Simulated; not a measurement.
# Gd₂CuO₄: which moments are parallel?

Gd₂CuO₄, tetragonal, space group I4/mmm (No. 139). Collinear spins, LDA+U. Arrows show the moments; their direction in space is only a way to draw them. Other atoms are drawn small. Thin lines mark a cell that repeats in the calculation.

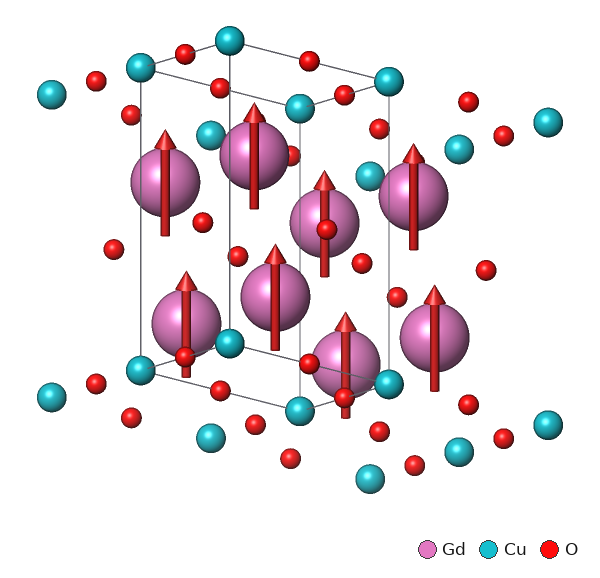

The Gd atoms carry 6.84 μB each, as the program attributes them to the atoms. All Gd moments point the same way: the order is ferromagnetic. One run doesn't tell whether another order has a lower energy.

Run time: 45 s on 4 threads of Arm Neoverse N1, shared host (SCF, LDA+U, spin-polarised, Gd2CuO4, 7 atoms, k-mesh 10×10×10, cutoff 420 eV).
